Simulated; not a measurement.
**BH6InSi: single points with varied inputs**

Aim: run BH6InSi under a spread of inputs, and see what each costs and gives.

Program: an electronic-structure code, Gaussian basis. Level of theory: the settings change from run to run. These are calculated values, not measurements.

### 1 The molecule

An earlier PBE0-D4 in a triple-zeta def2 set relaxation fixed the geometry. In takes a core potential in def2 sets; no spin-orbit term is included.

9 atoms, charge 0, spin multiplicity 1.

Atoms are counted from 1 here; the program's logs count them from 0.

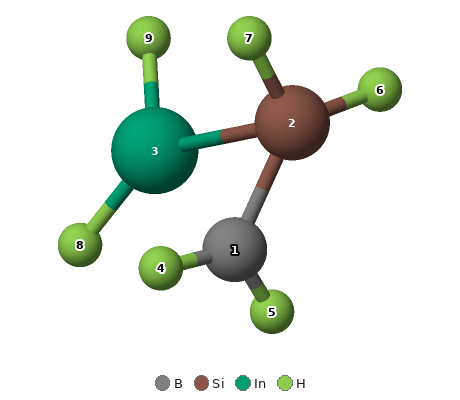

The geometry (boron grey, silicon brown, indium teal, hydrogen green); atoms are numbered from 1 in the order of the file.

### 2 LC-wPBE/STO-3G

This run has finite nuclei, the search for lower states set to off.

Contents of in.yaml:

```yaml
crystal:
  periodic: [false, false, false]
  atoms:
    - {symbol: B, position_ang: [-0.725264, 0.263658, -1.094316]}
    - {symbol: Si, position_ang: [0.800152, 1.137037, -0.411962]}
    - {symbol: In, position_ang: [-0.113216, -1.026526, 0.993985]}
    - {symbol: H, position_ang: [-0.603069, -0.636558, -1.876741]}
    - {symbol: H, position_ang: [-1.819645, 0.607017, -0.743752]}
    - {symbol: H, position_ang: [0.772562, 2.204605, 0.622200]}
    - {symbol: H, position_ang: [2.203559, 0.743645, -0.704947]}
    - {symbol: H, position_ang: [-1.384364, -2.176315, 0.854790]}
    - {symbol: H, position_ang: [0.957686, -1.162863, 2.343743]}
basis:
  gaussian: {orbitals: STO-3G, nuclear_model: gaussian}
hamiltonian: {xc: {name: LC-wPBE}}
scf: {lower_state_search: off}
```

On the command line:

```bash
dft run in.yaml --threads 2 --pin off --events-out ev --progress --plain --max-ram 4352MiB
```

Standard output:

```text
Functional definition: LC-wPBE
  name "LC-wPBE"
  cite "Vydrov & Scuseria, J. Chem. Phys. 125, 234109 (2006) doi:10.1063/1.2409292"
  cite "Heyd & Scuseria, J. Chem. Phys. 120, 7274 (2004) doi:10.1063/1.1668634"
  cite "Ernzerhof & Perdew, J. Chem. Phys. 109, 3313 (1998) doi:10.1063/1.476928"
  cite "Perdew, Burke & Ernzerhof, Phys. Rev. Lett. 77, 3865 (1996) doi:10.1103/PhysRevLett.77.3865"
  parent pbe
  parameter omega = 0.4/bohr
  exchange = pbe_x_sr(omega) + exact_x_lr(omega)
  correlation = pbe_c
these checks for a lower state are left out or cut short: stability, starts, cluster_reference, orbital_swaps, neighbouring_geometries, increment
609 factors; integrals over basis functions are off by at most 9.1e-5 eV
191 factors; integrals over basis functions are off by at most 7.6e-6 eV
mean field evaluation 1: about -163221.9037 eV, gradient 1.5e1 eV
mean field evaluation 2: about -163223.0475 eV, gradient 4.9e0 eV
mean field evaluation 4: about -163223.1551 eV, gradient 3.7e-1 eV
mean field evaluation 8: about -163223.0643 eV, gradient 5.6e-3 eV
mean field -163223.06425828 eV, -5998.3369749251 hartree, gradient 6.8e-6 eV, S^2 0.000000; 0 other end points of the search recorded, 0 dependent functions left out
reference -163223.06425828 eV, -5998.3369749252 hartree; 37, 37 occupied and 10, 10 virtual orbitals, 609 factors
Total energy: -163223.06425828 eV, -5998.3369749252 hartree
Checks for a lower state left out: stability, starts, cluster_reference, orbital_swaps, neighbouring_geometries, increment
```

Wall time 0.65 s (2 threads of Arm Neoverse V2, shared host).

### 3 LC-wPBE/ANO-RCC-VTZP

Set apart from the defaults: a grid of angular degree 23, high accuracy.

in.yaml, as its differences from that of step 2:

```diff
@@ -13,4 +13,5 @@
 basis:
-  gaussian: {orbitals: STO-3G, nuclear_model: gaussian}
+  gaussian: {orbitals: ANO-RCC-VTZP, final_grid: {core_spheres: 8, valence_spheres: 7, degree: 23}}
 hamiltonian: {xc: {name: LC-wPBE}}
-scf: {lower_state_search: off}
+accuracy: high
+output: {forces: true}
```

The command is unchanged.

Standard output, cut to the lines that bear on the results:

```text
Functional definition: LC-wPBE
  name "LC-wPBE"
  cite "Vydrov & Scuseria, J. Chem. Phys. 125, 234109 (2006) doi:10.1063/1.2409292"
  cite "Heyd & Scuseria, J. Chem. Phys. 120, 7274 (2004) doi:10.1063/1.1668634"
  cite "Ernzerhof & Perdew, J. Chem. Phys. 109, 3313 (1998) doi:10.1063/1.476928"
  cite "Perdew, Burke & Ernzerhof, Phys. Rev. Lett. 77, 3865 (1996) doi:10.1103/PhysRevLett.77.3865"
  parent pbe
[...]
4069 factors; integrals over basis functions are off by at most 4.9e-9 eV
984 factors; integrals over basis functions are off by at most 1.9e-9 eV
[...]
mean field -168680.54841139 eV, -6198.8958183365 hartree, gradient 7.1e-8 eV, S^2 0.000000; 0 other end points of the search recorded, 0 dependent functions left out
[...]
reference -168680.54841139 eV, -6198.8958183365 hartree; 37, 37 occupied and 179, 179 virtual orbitals, 4069 factors
Total energy: -168680.54841139 eV, -6198.8958183365 hartree
Relativity: scalar
Atom 0 at    -0.725264     0.263658    -1.094316 Å, force     0.162054     0.059264     0.110640 eV/Å
Atom 1 at     0.800152     1.137037    -0.411962 Å, force    -0.150563    -0.216199     0.078005 eV/Å
Atom 2 at    -0.113216    -1.026526     0.993985 Å, force    -0.004967    -0.036184     0.036047 eV/Å
Atom 3 at    -0.603069    -0.636558    -1.876741 Å, force    -0.012185     0.055148     0.046871 eV/Å
Atom 4 at    -1.819645     0.607017    -0.743752 Å, force     0.066275    -0.025229    -0.024632 eV/Å
Atom 5 at     0.772562     2.204605     0.622200 Å, force    -0.001339    -0.057600    -0.083722 eV/Å
Atom 6 at     2.203559     0.743645    -0.704947 Å, force    -0.094708     0.036561     0.003117 eV/Å
Atom 7 at    -1.384364    -2.176315     0.854790 Å, force     0.165346     0.158330     0.009152 eV/Å
Atom 8 at     0.957686    -1.162863     2.343743 Å, force    -0.129913     0.025909    -0.175479 eV/Å
Dipole moment:     0.194426     0.071621     0.129952 e Å
```

It took 5.5 min on 2 threads of Arm Neoverse V2, shared host; peak memory 1.9 GiB.

Largest force 0.275 eV/Å, dipole 1.17 D.

### 4 r2SCAN/def2-TZVPD

This run has finite nuclei, D3(BJ) with three-body dispersion.

in.yaml, as its differences from that of step 3:

```diff
@@ -13,5 +13,4 @@
 basis:
-  gaussian: {orbitals: ANO-RCC-VTZP, final_grid: {core_spheres: 8, valence_spheres: 7, degree: 23}}
-hamiltonian: {xc: {name: LC-wPBE}}
-accuracy: high
+  gaussian: {orbitals: def2-TZVPD, nuclear_model: gaussian}
+hamiltonian: {xc: {name: r2SCAN}, dispersion: d3bjatm}
 output: {forces: true}
```

Same command.

Standard output, cut to the lines that bear on the results:

```text
Functional definition: r2SCAN
  name "r2SCAN"
  cite "Furness, Kaplan, Ning, Perdew & Sun, J. Phys. Chem. Lett. 11, 8208 (2020) doi:10.1021/acs.jpclett.0c02405"
  cite "Furness, Kaplan, Ning, Perdew & Sun, J. Phys. Chem. Lett. 11, 9248 (2020) doi:10.1021/acs.jpclett.0c03077"
  parent r2scan
[...]
1177 factors; their error is unknown
[...]
mean field -13825.08651172 eV, -508.0625583254 hartree, gradient 1.7e-5 eV, S^2 0.000000; 0 other end points of the search recorded, 0 dependent functions left out
[...]
reference -13825.08653530 eV, -508.0625591919 hartree; 23, 23 occupied and 167, 167 virtual orbitals, 1177 factors
Total energy: -13825.13720774 eV, -508.0644213698 hartree
Atom 0 at    -0.725264     0.263658    -1.094316 Å, force    -0.031842    -0.036322     0.003937 eV/Å
Atom 1 at     0.800152     1.137037    -0.411962 Å, force     0.031219     0.008454     0.027060 eV/Å
Atom 2 at    -0.113216    -1.026526     0.993985 Å, force     0.004373     0.038661    -0.037029 eV/Å
Atom 3 at    -0.603069    -0.636558    -1.876741 Å, force    -0.017795     0.007944     0.007120 eV/Å
Atom 4 at    -1.819645     0.607017    -0.743752 Å, force     0.005545    -0.017004    -0.012002 eV/Å
Atom 5 at     0.772562     2.204605     0.622200 Å, force     0.002551    -0.002809     0.003958 eV/Å
Atom 6 at     2.203559     0.743645    -0.704947 Å, force     0.001197    -0.002703     0.005611 eV/Å
Atom 7 at    -1.384364    -2.176315     0.854790 Å, force     0.019008     0.013384     0.007712 eV/Å
Atom 8 at     0.957686    -1.162863     2.343743 Å, force    -0.014256    -0.009604    -0.006368 eV/Å
Dipole moment:     0.167368     0.037433     0.138546 e Å
```

Wall time 6 s (2 threads of Arm Neoverse V2, shared host); peak memory 0.25 GiB.

Largest force 0.054 eV/Å, dipole 1.06 D.

### 5 r2SCAN50/x2c-TZVPPall

in.yaml, as its differences from that of step 4:

```diff
@@ -13,4 +13,3 @@
 basis:
-  gaussian: {orbitals: def2-TZVPD, nuclear_model: gaussian}
-hamiltonian: {xc: {name: r2SCAN}, dispersion: d3bjatm}
-output: {forces: true}
+  gaussian: {orbitals: x2c-TZVPPall}
+hamiltonian: {xc: {name: r2SCAN50}}
```

Launched as before.

Standard output, cut to the lines that bear on the results:

```text
Functional definition: r2SCAN50
  name "r2SCAN50"
  cite "Bursch, Neugebauer, Ehlert & Grimme, J. Chem. Phys. 156, 134105 (2022) doi:10.1063/5.0086040"
  cite "Furness, Kaplan, Ning, Perdew & Sun, J. Phys. Chem. Lett. 11, 8208 (2020) doi:10.1021/acs.jpclett.0c02405"
  cite "Furness, Kaplan, Ning, Perdew & Sun, J. Phys. Chem. Lett. 11, 9248 (2020) doi:10.1021/acs.jpclett.0c03077"
  parent r2scan
[...]
1615 factors; their error is unknown
[...]
mean field -168696.61626915 eV, -6199.4863012178 hartree, gradient 2.4e-5 eV, S^2 0.000000; 0 other end points of the search recorded, 0 dependent functions left out
reference -168696.61627861 eV, -6199.4863015654 hartree; 37, 37 occupied and 180, 180 virtual orbitals, 1615 factors
Total energy: -168696.61627861 eV, -6199.4863015654 hartree
Relativity: scalar
```

It took 7.5 s on 2 threads of Arm Neoverse V2, shared host; peak memory 0.56 GiB.

### 6 rPW86-PBE/def2-TZVPP

This run has density fitting with def2-universal-jkfit, D3(BJ) with three-body dispersion.

in.yaml, as its differences from that of step 5:

```diff
@@ -13,3 +13,4 @@
 basis:
-  gaussian: {orbitals: x2c-TZVPPall}
-hamiltonian: {xc: {name: r2SCAN50}}
+  gaussian: {orbitals: def2-TZVPP, fitting: {mean_field: def2-universal-jkfit}}
+hamiltonian: {xc: {name: rPW86-PBE}, dispersion: d3bjatm}
+output: {forces: true}
```

The command is unchanged.

Standard output, cut to the lines that bear on the results:

```text
Functional definition: rPW86-PBE
  name "rPW86-PBE"
  cite "Murray, Lee & Langreth, J. Chem. Theory Comput. 5, 2754 (2009) doi:10.1021/ct900365q"
  cite "Perdew, Burke & Ernzerhof, Phys. Rev. Lett. 77, 3865 (1996) doi:10.1103/PhysRevLett.77.3865"
  parent pbe
[...]
529 factors; integrals over basis functions are off by at most 1.1e0 eV
[...]
mean field -13840.65757399 eV, -508.6347843094 hartree, gradient 1.2e-5 eV, S^2 0.000000; 0 other end points of the search recorded, 0 dependent functions left out
[...]
reference -13840.65772044 eV, -508.6347896915 hartree; 23, 23 occupied and 184, 184 virtual orbitals, 529 factors
Total energy: -13840.84418127 eV, -508.6416420006 hartree
Atom 0 at    -0.725264     0.263658    -1.094316 Å, force    -0.176146    -0.065833    -0.118410 eV/Å
Atom 1 at     0.800152     1.137037    -0.411962 Å, force     0.115023     0.195153    -0.089049 eV/Å
Atom 2 at    -0.113216    -1.026526     0.993985 Å, force     0.003102     0.003398    -0.000411 eV/Å
Atom 3 at    -0.603069    -0.636558    -1.876741 Å, force    -0.017330     0.038076     0.003942 eV/Å
Atom 4 at    -1.819645     0.607017    -0.743752 Å, force     0.024782    -0.005964    -0.033231 eV/Å
Atom 5 at     0.772562     2.204605     0.622200 Å, force     0.010027     0.045433     0.055801 eV/Å
Atom 6 at     2.203559     0.743645    -0.704947 Å, force     0.070558    -0.017714     0.000090 eV/Å
Atom 7 at    -1.384364    -2.176315     0.854790 Å, force    -0.153860    -0.157799     0.005072 eV/Å
Atom 8 at     0.957686    -1.162863     2.343743 Å, force     0.123844    -0.034750     0.176195 eV/Å
Dipole moment:     0.167506     0.045969     0.129295 e Å
```

Wall time 6.5 s (2 threads of Arm Neoverse V2, shared host); peak memory 0.28 GiB.

Largest force 0.243 eV/Å, dipole 1.04 D.

(Part 1 of 2 ends here.)
